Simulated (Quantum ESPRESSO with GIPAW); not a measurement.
# NMR shielding of ZrO₂ under strain

ZrO₂ (space group Fm3̄m, No. 225). The magnetic shielding tensors come from a GIPAW calculation (PBEsol, Quantum ESPRESSO), with the atoms kept at their places relative to the cell. The cell was strained equally along all axes, from −2.0 to 2.0 %. Lines are parabolas through the points.

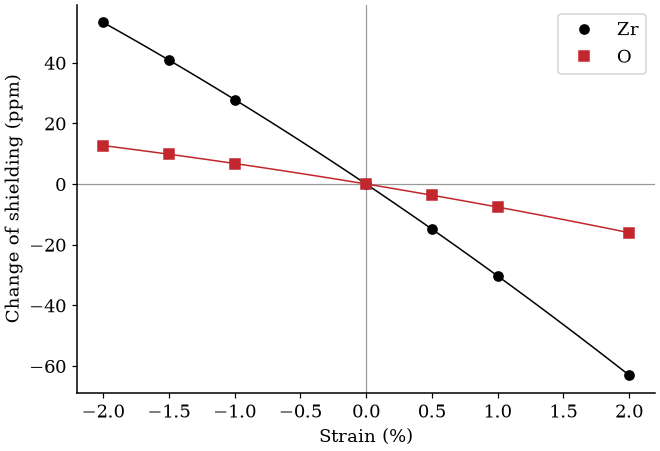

```
strain (%)  mean bond at Zr (Å)  Zr (ppm)  O (ppm)
      −2.0                2.151    1858.3   −195.3
      −1.5                2.162    1845.8   −198.2
      −1.0                2.173    1832.8   −201.3
       0.0                2.195    1804.9   −208.0
       0.5                2.206    1790.1   −211.7
       1.0                2.217    1774.6   −215.6
       2.0                2.239    1741.9   −224.1
```

Zr moves more, by −29.1 ppm for 1 % of strain near zero. Its mean bond grows from 2.151 to 2.239 Å over the series, so a bond longer by 0.01 Å goes with −13.18 ppm of shielding. Less shielding means a higher shift, so its line moves to the left in the spectrum as the crystal is stretched. Zero strain is the given cell, which needn't be this functional's own rest cell. Pure ZrO₂ takes this form only at high temperature.

Measured cost of this study's runs, whether or not they are used above (PBEsol, ZrO2, 3 atoms, k-mesh 8×8×8, cutoff 55 Ry), all on 4 MPI ranks of Arm Neoverse V2, shared host:

| program | run | runs | wall time |
| --- | --- | --- | --- |
| Quantum ESPRESSO's pw.x | SCF | 7 | 13 to 28 s each |
| Quantum ESPRESSO's gipaw.x | NMR shieldings | 7 | 51 s to 1.7 min each |

Each time is that of one step. Some steps read the files of earlier runs, which need not all be listed here.

[This study's Quantum ESPRESSO runs used a patched development version (8.0dev).]
